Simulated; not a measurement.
**Run report: Cs2NaLaCl6, geometry relaxation (part 1 of 2)**

The run: geometry relaxation of Cs2NaLaCl6 (10 atoms in the cell). Method and program: DFT r2SCAN, scalar-relativistic, plane waves, PAW, no spin polarisation.

The structure derives from a Materials Project entry.

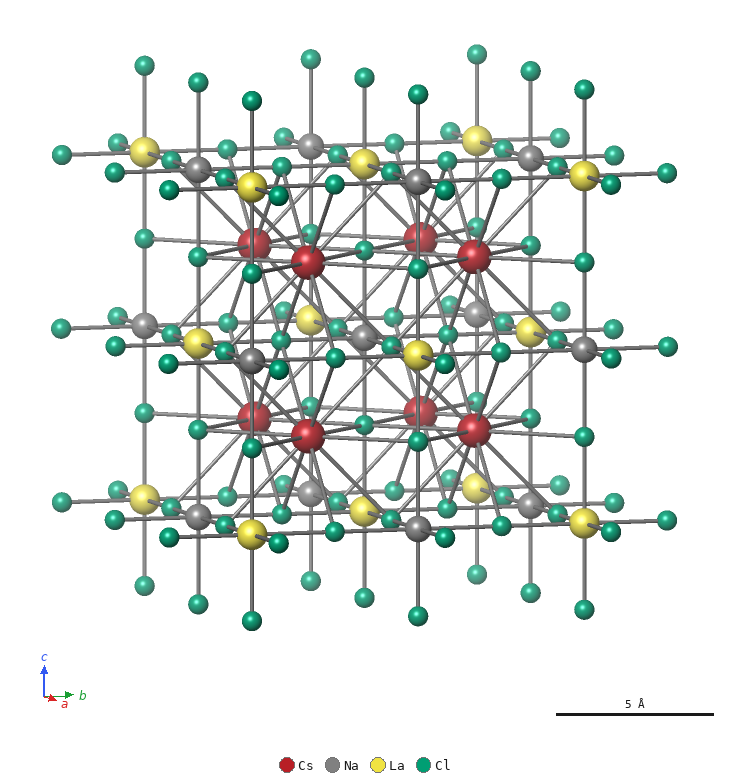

Figure 1. The structure as given in the input (ball-and-stick view of the cell 4 times as large as that of the calculation, set on its symmetry axes, seen slightly off an axis; bonded neighbours outside the cell are drawn too).

**Input file**
```yaml
crystal:
  lattice:
    - [0.0, 5.579544, 5.579544]
    - [5.579544, 0.0, 5.579544]
    - [5.579544, 5.579544, 0.0]
  atoms:
    - { symbol: Cs, position: [0.75, 0.75, 0.75] }
    - { symbol: Cs, position: [0.25, 0.25, 0.25] }
    - { symbol: Na, position: [0.5, 0.5, 0.5] }
    - { symbol: La, position: [0.0, 0.0, 0.0] }
    - { symbol: Cl, position: [0.751218, 0.248782, 0.248782] }
    - { symbol: Cl, position: [0.248782, 0.248782, 0.751218] }
    - { symbol: Cl, position: [0.248782, 0.751218, 0.751218] }
    - { symbol: Cl, position: [0.248782, 0.751218, 0.248782] }
    - { symbol: Cl, position: [0.751218, 0.248782, 0.751218] }
    - { symbol: Cl, position: [0.751218, 0.751218, 0.248782] }
basis:
  ecutwfc: 500
kpoints:
  mp_grid: { grid: [4, 4, 4] }
hamiltonian:
  xc: r2scan
scf:
  occupations: { method: gaussian, width: 0.02 }
output:
  forces: true
  stress: true
  eigenvalues: true
  write_density: true
  write_potential: true
  elf: true
  volumetric_format: npy
relax:
  adjacent_minimum: "off"
  f_tol: 0.005
  max_steps: 80
  cell: { stress_tol: 0.05 }
```

Run as:
```bash
dft run input.yaml --threads 8 --pin off --max-ram 22528MiB --backend cpu --events-out ev --progress --plain --runs-dir out
```

**What the program printed**
```
Engine: dft, x86_64-unknown-linux-gnu
Pseudopotentials: kind: paw
Pseudopotential: Cs, paw, valence charge 9, recommended cutoff 500 eV (meta_gga), Cs.paw
Pseudopotential: Na, paw, valence charge 9, recommended cutoff 500 eV (meta_gga), Na.paw
Pseudopotential: La, paw, valence charge 11, recommended cutoff 500 eV (meta_gga), La.paw
Pseudopotential: Cl, paw, valence charge 7, recommended cutoff 500 eV (meta_gga), Cl.paw
Functional definition: r2SCAN
  parameter k0 = 0.174
  parameter k1 = 0.065
  parameter a1 = 4.9479
  exchange = r2scan_x(k0 = k0, k1 = k1, a1 = a1)
  correlation = r2scan_c
Crystal: 10 atoms, lattice volume = 347.397 Å³
Basis set: ecut = 500 eV, 8801 PW (Γ), exchange–correlation on 240×240×240 points (64 copies of the dense FFT grid, shifted against one another)
Bands: 50, of which v1, the nominal top of the filled ones, is band 40 counted from 1 (39 counted from 0)
Symmetry: 48 space group operations
Space group: Fm-3m (ITA 225), of the structure as read, at distance tolerance 7.0e-5 Å
k-points: 8 of 64
Non-local potential: Cs, projectors of the file, l = 0: 3, l = 1: 2, l = 2: 2, l = 3: 2
Non-local potential: Na, projectors of the file, l = 0: 3, l = 1: 2, l = 2: 1
Non-local potential: La, projectors of the file, l = 0: 3, l = 1: 2, l = 2: 2, l = 3: 3
Non-local potential: Cl, projectors of the file, l = 0: 2, l = 1: 2, l = 2: 2
PAW form: soft (Blöchl's): semilocal exchange-correlation on the pseudo side does not see the compensation charge
PAW frozen core: Cs, regenerated for the run's functional (the file was generated under x = pbe(κ = 0.804, μ = 0.2195149727645171), c = pbe(β = 0.06672455060314922))
PAW frozen core: Na, regenerated for the run's functional (the file was generated under x = pbe(κ = 0.804, μ = 0.2195149727645171), c = pbe(β = 0.06672455060314922))
PAW frozen core: La, regenerated for the run's functional (the file was generated under x = pbe(κ = 0.804, μ = 0.2195149727645171), c = pbe(β = 0.06672455060314922))
PAW frozen core: Cl, regenerated for the run's functional (the file was generated under x = pbe(κ = 0.804, μ = 0.2195149727645171), c = pbe(β = 0.06672455060314922))
PAW one-centre angular grid: Cs, 302 points (default); XC on 160 Gauss nodes
PAW one-centre angular grid: Na, 302 points (default); XC on 339 of its mesh's 2595 points in the sphere
PAW one-centre angular grid: La, 974 points (default); XC on 160 Gauss nodes
PAW one-centre angular grid: Cl, 302 points (default); XC on 160 Gauss nodes
Initial density: superposition of atomic densities (neutral atoms: chi_scale 0, normalization atom), corrected by the library's trained network
Initial wavefunctions: pseudopotential atomic-orbital guess
Functional: x = r2scan, c = r2scan; τ floored in thin density (d = 2e-4 eV/Å³)
SCF iter   1: F=—  HF=-25650.879175 eV  |F-HF|=—  |Δ(HF+E_count)|=         —  Δρ=4.97e-3  dr2=1.25e-1  dr2_τ=1.50e-2  ethr=1.77e-3  ⟨swp⟩=9.5  Hψ=1624  notcnv=0
preconditioner: auto → Resta (q_TF=auto, 2.136 Å⁻¹)  ε∞=3.1  [insulator: Δε(μ)=5.893 eV  Ē_g=11.240 eV  σ=0.020 eV  W_gap=1.00  n_scr=58 (ndim 8)  ℏωp=16.2 eV  f_vac=0.047  D(μ)=0.00/eV (n_scr^D=0)  ε∞_Penn≈3.1]
SCF iter   2: F=—  HF=-25650.941794 eV  |F-HF|=—  |Δ(HF+E_count)|=   6.26e-2  Δρ=2.21e-3  dr2=1.72e-2  dr2_τ=1.08e-3  ethr=1.56e-4  ⟨swp⟩=3.1  Hψ=890  notcnv=0  defer=23
SCF iter   3: F=—  HF=-25650.938011 eV  |F-HF|=—  |Δ(HF+E_count)|=   3.78e-3  Δρ=5.05e-4  dr2=5.77e-4  dr2_τ=8.04e-5  ethr=2.15e-5  ⟨swp⟩=3.2  Hψ=803  notcnv=0  defer=23
SCF iter   4: F=—  HF=-25650.938112 eV  |F-HF|=—  |Δ(HF+E_count)|=   1.00e-4  Δρ=1.18e-4  dr2=3.44e-5  dr2_τ=6.01e-6  ethr=7.22e-7  ⟨swp⟩=2.0  Hψ=745  notcnv=0  defer=23
SCF iter   5: F=—  HF=-25650.938362 eV  |F-HF|=—  |Δ(HF+E_count)|=   2.50e-4  Δρ=1.93e-5  dr2=2.08e-6  dr2_τ=1.46e-7  ethr=4.30e-8  ⟨swp⟩=2.0  Hψ=758  notcnv=0  defer=23
SCF iter   6: F=—  HF=-25650.938363 eV  |F-HF|=—  |Δ(HF+E_count)|=   4.98e-7  Δρ=7.88e-6  dr2=2.97e-7  dr2_τ=2.17e-8  ethr=2.60e-9  ⟨swp⟩=2.0  Hψ=697  notcnv=0  defer=23
SCF iter   7: F=-25650.938363 eV  HF=-25650.938363 eV  |F-HF|=3.02e-9  |Δ(HF+E_count)|=   3.08e-8  Δρ=1.68e-6  dr2=2.50e-8  dr2_τ=6.30e-10  ethr=1.25e-10  ⟨swp⟩=15.9  Hψ=3039  notcnv=0
SCF 1 converged in 7 iterations: F = -25650.938363 eV  dr2 = 2.50e-8
  greatest PAW one-centre occupation: 1.000 electrons in one spin orbital (limit 2), on the Na atom at site 2 (counted from 0), in its partial waves of l = 0
relax step   1: F+E_penalty+E_count = -25650.93836253 eV  Δ(F+E_penalty+E_count) = +0.000e0 eV  max|allowed force component| = 7.716e-2 eV/Å  Δτ_max = 0.0000 Å  P = -0.599 GPa  Ω = 347.397 Å³  (7 SCF iters, dr2 threshold 1.00e-7 eV, accepted)
Crystal: 10 atoms, lattice volume = 341.815 Å³
Basis set: ecut = 500 eV, 8657 PW (Γ), exchange–correlation on 240×240×240 points (64 copies of the dense FFT grid, shifted against one another)
Initial density: handed on by an earlier stage of this run
Initial wavefunctions: those handed on with the density
iter 1 solved again at ethr=4.39e-6 eV; its pass at ethr=3.10e-3 eV (dr2=3.51e-3 eV) is discarded
SCF iter   1: F=—  HF=-25650.953194 eV  |F-HF|=—  |Δ(HF+E_count)|=         —  Δρ=6.66e-4  dr2=3.70e-3  dr2_τ=1.03e-2  ethr=4.39e-6  ⟨swp⟩=2.0  Hψ=1759  notcnv=0
preconditioner: auto → Resta (q_TF=auto, 2.142 Å⁻¹)  ε∞=3.3  [insulator: Δε(μ)=5.265 eV  Ē_g=10.802 eV  σ=0.020 eV  W_gap=1.00  n_scr=58 (ndim 8)  ℏωp=16.3 eV  f_vac=0.045  D(μ)=0.00/eV (n_scr^D=0)  ε∞_Penn≈3.3]
SCF iter   2: F=—  HF=-25650.959762 eV  |F-HF|=—  |Δ(HF+E_count)|=   6.57e-3  Δρ=2.40e-4  dr2=2.73e-4  dr2_τ=3.20e-5  ethr=4.39e-6  ⟨swp⟩=3.0  Hψ=838  notcnv=0
SCF iter   3: F=—  HF=-25650.959988 eV  |F-HF|=—  |Δ(HF+E_count)|=   2.26e-4  Δρ=1.19e-4  dr2=7.88e-5  dr2_τ=1.59e-6  ethr=3.42e-7  ⟨swp⟩=2.1  Hψ=705  notcnv=0
SCF iter   4: F=—  HF=-25650.959975 eV  |F-HF|=—  |Δ(HF+E_count)|=   1.28e-5  Δρ=2.65e-5  dr2=3.32e-6  dr2_τ=4.43e-7  ethr=9.86e-8  ⟨swp⟩=2.6  Hψ=724  notcnv=0
SCF iter   5: F=-25650.959976 eV  HF=-25650.959976 eV  |F-HF|=3.01e-7  |Δ(HF+E_count)|=   7.21e-7  Δρ=9.07e-6  dr2=2.28e-7  dr2_τ=1.72e-8  ethr=1.12e-9  ⟨swp⟩=11.9  Hψ=3592  notcnv=0
SCF 2 converged in 5 iterations: F = -25650.959976 eV  dr2 = 2.28e-7
  Residual-converged pass: ⟨swp⟩=1.0  Hψ=432  notcnv=0  max |occ|·‖R‖ = 7.0e-9 eV (tolerance 1.0e-8 eV)  dr2=2.28e-7  dr2_τ=1.72e-8  dr2_onsite=8.92e-9  max |Δocc| = 0.0e0
relax step   2: F+E_penalty+E_count = -25650.95997618 eV  Δ(F+E_penalty+E_count) = -2.161e-2 eV  max|allowed force component| = 5.987e-2 eV/Å  Δτ_max = 0.0108 Å  P = -0.361 GPa  Ω = 341.815 Å³  energy of the carried Pulay correction = +3.794e-4 eV  (5 SCF iters, dr2 threshold 8.96e-7 eV, accepted)
Crystal: 10 atoms, lattice volume = 332.982 Å³
Basis set: ecut = 500 eV, 8393 PW (Γ), exchange–correlation on 240×240×240 points (64 copies of the dense FFT grid, shifted against one another)
iter 1 solved again at ethr=9.95e-6 eV; its pass at ethr=3.10e-3 eV (dr2=7.96e-3 eV) is discarded
SCF iter   1: F=—  HF=-25650.980634 eV  |F-HF|=—  |Δ(HF+E_count)|=         —  Δρ=1.17e-3  dr2=8.25e-3  dr2_τ=5.15e-2  ethr=9.95e-6  ⟨swp⟩=2.0  Hψ=2082  notcnv=0
preconditioner: auto → Resta (q_TF=auto, 2.151 Å⁻¹)  ε∞=3.3  [insulator: Δε(μ)=5.237 eV  Ē_g=10.791 eV  σ=0.020 eV  W_gap=1.00  n_scr=58 (ndim 8)  ℏωp=16.5 eV  f_vac=0.041  D(μ)=0.00/eV (n_scr^D=0)  ε∞_Penn≈3.3]
SCF iter   2: F=—  HF=-25650.972012 eV  |F-HF|=—  |Δ(HF+E_count)|=   8.62e-3  Δρ=4.31e-4  dr2=7.65e-4  dr2_τ=7.71e-5  ethr=9.95e-6  ⟨swp⟩=3.0  Hψ=824  notcnv=0
SCF iter   3: F=—  HF=-25650.971966 eV  |F-HF|=—  |Δ(HF+E_count)|=   4.68e-5  Δρ=1.90e-4  dr2=1.96e-4  dr2_τ=4.90e-6  ethr=9.56e-7  ⟨swp⟩=2.0  Hψ=760  notcnv=0
SCF iter   4: F=—  HF=-25650.972190 eV  |F-HF|=—  |Δ(HF+E_count)|=   2.24e-4  Δρ=4.51e-5  dr2=1.13e-5  dr2_τ=1.24e-6  ethr=2.45e-7  ⟨swp⟩=2.6  Hψ=722  notcnv=0
SCF iter   5: F=—  HF=-25650.972192 eV  |F-HF|=—  |Δ(HF+E_count)|=   1.69e-6  Δρ=1.42e-5  dr2=5.59e-7  dr2_τ=5.27e-8  ethr=1.41e-8  ⟨swp⟩=2.2  Hψ=719  notcnv=0
SCF iter   6: F=-25650.972192 eV  HF=-25650.972192 eV  |F-HF|=2.46e-8  |Δ(HF+E_count)|=   7.69e-7  Δρ=3.45e-6  dr2=4.83e-8  dr2_τ=4.04e-9  ethr=4.07e-10  ⟨swp⟩=11.8  Hψ=3047  notcnv=0
SCF 3 converged in 6 iterations: F = -25650.972192 eV  dr2 = 4.83e-8
relax step   3: F+E_penalty+E_count = -25650.97219240 eV  Δ(F+E_penalty+E_count) = -1.222e-2 eV  max|allowed force component| = 6.537e-2 eV/Å  Δτ_max = 0.0265 Å  P = -0.054 GPa  Ω = 332.982 Å³  energy of the carried Pulay correction = +9.953e-4 eV  (6 SCF iters, dr2 threshold 3.26e-7 eV, accepted)
Crystal: 10 atoms, lattice volume = 332.674 Å³
iter 1 solved again at ethr=1.32e-6 eV; its pass at ethr=3.10e-3 eV (dr2=1.05e-3 eV) is discarded
SCF iter   1: F=—  HF=-25650.972890 eV  |F-HF|=—  |Δ(HF+E_count)|=         —  Δρ=3.98e-4  dr2=1.02e-3  dr2_τ=7.53e-3  ethr=1.32e-6  ⟨swp⟩=2.1  Hψ=1726  notcnv=0
preconditioner: auto → Resta (q_TF=auto, 2.151 Å⁻¹)  ε∞=3.3  [insulator: Δε(μ)=5.306 eV  Ē_g=10.841 eV  σ=0.020 eV  W_gap=1.00  n_scr=58 (ndim 8)  ℏωp=16.5 eV  f_vac=0.042  D(μ)=0.00/eV (n_scr^D=0)  ε∞_Penn≈3.3]
SCF iter   2: F=—  HF=-25650.972610 eV  |F-HF|=—  |Δ(HF+E_count)|=   2.80e-4  Δρ=1.43e-4  dr2=1.32e-4  dr2_τ=9.29e-6  ethr=1.27e-6  ⟨swp⟩=2.2  Hψ=794  notcnv=0
SCF iter   3: F=—  HF=-25650.972821 eV  |F-HF|=—  |Δ(HF+E_count)|=   2.11e-4  Δρ=4.97e-5  dr2=1.13e-5  dr2_τ=4.57e-7  ethr=1.65e-7  ⟨swp⟩=2.0  Hψ=557  notcnv=0
SCF iter   4: F=—  HF=-25650.972821 eV  |F-HF|=—  |Δ(HF+E_count)|=   5.34e-7  Δρ=1.24e-5  dr2=1.45e-6  dr2_τ=8.41e-8  ethr=1.41e-8  ⟨swp⟩=2.0  Hψ=712  notcnv=0
SCF iter   5: F=-25650.972820 eV  HF=-25650.972820 eV  |F-HF|=1.21e-8  |Δ(HF+E_count)|=   2.44e-7  Δρ=4.41e-6  dr2=1.42e-7  dr2_τ=4.28e-9  ethr=3.34e-10  ⟨swp⟩=12.0  Hψ=3246  notcnv=0
SCF 4 converged in 5 iterations: F = -25650.972820 eV  dr2 = 1.42e-7
relax step   4: F+E_penalty+E_count = -25650.97282034 eV  Δ(F+E_penalty+E_count) = -6.279e-4 eV  max|allowed force component| = 4.434e-2 eV/Å  Δτ_max = 0.0106 Å  P = +0.121 GPa  Ω = 332.674 Å³  energy of the carried Pulay correction = +1.017e-3 eV  (5 SCF iters, dr2 threshold 2.67e-7 eV, accepted)
Crystal: 10 atoms, lattice volume = 333.726 Å³
Basis set: ecut = 500 eV, 8441 PW (Γ), exchange–correlation on 240×240×240 points (64 copies of the dense FFT grid, shifted against one another)
iter 1 solved again at ethr=5.52e-7 eV; its pass at ethr=3.10e-3 eV (dr2=4.41e-4 eV) is discarded
SCF iter   1: F=—  HF=-25650.972872 eV  |F-HF|=—  |Δ(HF+E_count)|=         —  Δρ=1.93e-4  dr2=4.24e-4  dr2_τ=7.45e-4  ethr=5.52e-7  ⟨swp⟩=2.0  Hψ=1755  notcnv=0
preconditioner: auto → Resta (q_TF=auto, 2.150 Å⁻¹)  ε∞=3.3  [insulator: Δε(μ)=5.345 eV  Ē_g=10.862 eV  σ=0.020 eV  W_gap=1.00  n_scr=58 (ndim 8)  ℏωp=16.5 eV  f_vac=0.043  D(μ)=0.00/eV (n_scr^D=0)  ε∞_Penn≈3.3]
SCF iter   2: F=—  HF=-25650.973275 eV  |F-HF|=—  |Δ(HF+E_count)|=   4.03e-4  Δρ=7.68e-5  dr2=3.75e-5  dr2_τ=3.45e-6  ethr=5.30e-7  ⟨swp⟩=2.0  Hψ=792  notcnv=0
SCF iter   3: F=—  HF=-25650.973500 eV  |F-HF|=—  |Δ(HF+E_count)|=   2.24e-4  Δρ=3.22e-5  dr2=4.74e-6  dr2_τ=1.05e-7  ethr=4.68e-8  ⟨swp⟩=2.9  Hψ=749  notcnv=0
SCF iter   4: F=—  HF=-25650.973499 eV  |F-HF|=—  |Δ(HF+E_count)|=   7.47e-7  Δρ=6.78e-6  dr2=2.34e-7  dr2_τ=1.03e-8  ethr=5.92e-9  ⟨swp⟩=2.0  Hψ=643  notcnv=0
SCF iter   5: F=-25650.973499 eV  HF=-25650.973499 eV  |F-HF|=1.03e-8  |Δ(HF+E_count)|=   8.19e-9  Δρ=2.37e-6  dr2=2.57e-8  dr2_τ=9.87e-10  ethr=1.54e-10  ⟨swp⟩=11.2  Hψ=3031  notcnv=0
SCF 5 converged in 5 iterations: F = -25650.973499 eV  dr2 = 2.57e-8
relax step   5: F+E_penalty+E_count = -25650.97349901 eV  Δ(F+E_penalty+E_count) = -6.787e-4 eV  max|allowed force component| = 1.457e-4 eV/Å  Δτ_max = 0.0029 Å  P = -0.006 GPa  Ω = 333.726 Å³  energy of the carried Pulay correction = +9.426e-4 eV  (5 SCF iters, dr2 threshold 1.23e-7 eV, accepted)
Initial wavefunctions: pseudopotential atomic-orbital guess (no wavefunctions were taken with the density)
iter 1 solved again at ethr=1.03e-6 eV; its pass at ethr=3.10e-3 eV (dr2=8.26e-4 eV) is discarded
SCF iter   1: F=—  HF=-25650.972327 eV  |F-HF|=—  |Δ(HF+E_count)|=         —  Δρ=3.35e-5  dr2=3.98e-7  dr2_τ=2.19e-6  ethr=1.03e-6  ⟨swp⟩=3.1  Hψ=2620  notcnv=0
eigensolver tolerance schedule: the retry pair's looser diagonalisation over-reported the residual by 2072.13 of it (diagonalisation noise at 2.23 of the residual, at the tolerance the schedule requests for it); recorded, not acted on — ethr = c·dr2/N_el stays at c = 1.0e-1
preconditioner: auto → Resta (q_TF=auto, 2.150 Å⁻¹)  ε∞=3.3  [insulator: Δε(μ)=5.315 eV  Ē_g=10.842 eV  σ=0.020 eV  W_gap=1.00  n_scr=58 (ndim 8)  ℏωp=16.5 eV  f_vac=0.043  D(μ)=0.00/eV (n_scr^D=0)  ε∞_Penn≈3.3]
SCF iter   2: F=—  HF=-25650.972562 eV  |F-HF|=—  |Δ(HF+E_count)|=   2.35e-4  Δρ=1.75e-5  dr2=1.10e-7  dr2_τ=1.31e-7  ethr=4.98e-10  ⟨swp⟩=3.8  Hψ=953  notcnv=0
SCF iter   3: F=—  HF=-25650.972563 eV  |F-HF|=—  |Δ(HF+E_count)|=   7.00e-7  Δρ=3.47e-6  dr2=8.87e-9  dr2_τ=4.75e-9  ethr=1.38e-10  ⟨swp⟩=2.0  Hψ=720  notcnv=0
SCF iter   4: F=—  HF=-25650.972563 eV  |F-HF|=—  |Δ(HF+E_count)|=   1.84e-8  Δρ=6.56e-7  dr2=1.13e-9  dr2_τ=6.13e-11  ethr=1.11e-11  ⟨swp⟩=2.8  Hψ=727  notcnv=0
SCF iter   5: F=—  HF=-25650.972563 eV  |F-HF|=—  |Δ(HF+E_count)|=  1.46e-11  Δρ=2.01e-7  dr2=1.12e-10  dr2_τ=1.10e-11  ethr=1.42e-12  ⟨swp⟩=2.5  Hψ=728  notcnv=0
SCF iter   6: F=-25650.972563 eV  HF=-25650.972563 eV  |F-HF|=1.46e-11  |Δ(HF+E_count)|=  7.28e-12  Δρ=1.11e-7  dr2=1.91e-11  dr2_τ=2.09e-12  ethr=1.00e-12  ⟨swp⟩=6.5  Hψ=1996  notcnv=0
SCF 6 converged in 6 iterations: F = -25650.972563 eV  dr2 = 1.91e-11
relax step   6: F+E_penalty+E_count = -25650.97256256 eV  Δ(F+E_penalty+E_count) = +9.364e-4 eV  max|allowed force component| = 1.982e-4 eV/Å  Δτ_max = 0.0000 Å  P = -0.007 GPa  Ω = 333.726 Å³  stress off target by 6.68e-3 GPa  SCF on the basis re-selected at this cell (its energy is not comparable with the rows above)  (6 SCF iters)
```

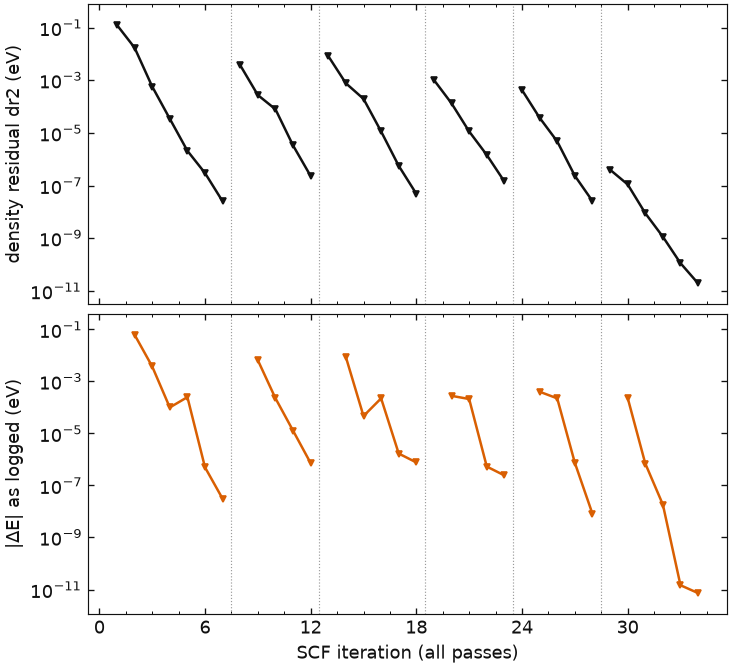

Figure 2. Convergence of the self-consistent field: density residual dr2 and size of the energy change against the SCF iteration. The dotted lines part the SCF passes of the relaxation: geometry steps, rejected trials and re-solves on a re-selected basis. The 6 passes take 5 to 7 iterations each, 34 in all.

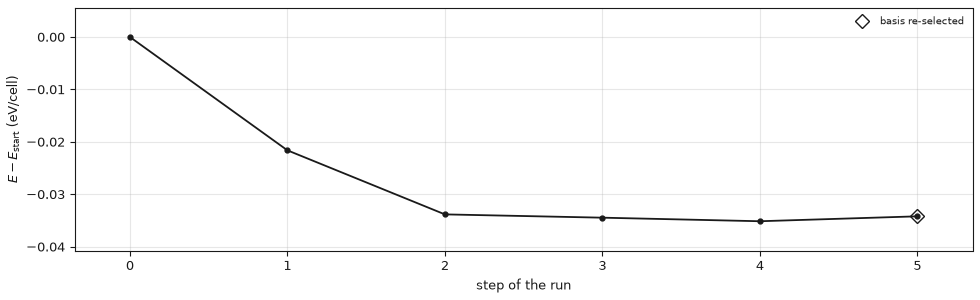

Figure 3. Progress of the relaxation, step by step (the first geometry is step 0 here and step 1 in the log).

The r2SCAN cell relaxation behind this (10 atoms in its input) took 48 s on 8 threads of Intel Xeon at 2.5 GHz (Skylake/Cascade Lake), with a peak memory of 2.3 GiB. The host was shared, so the time is rough. The program was a development build.
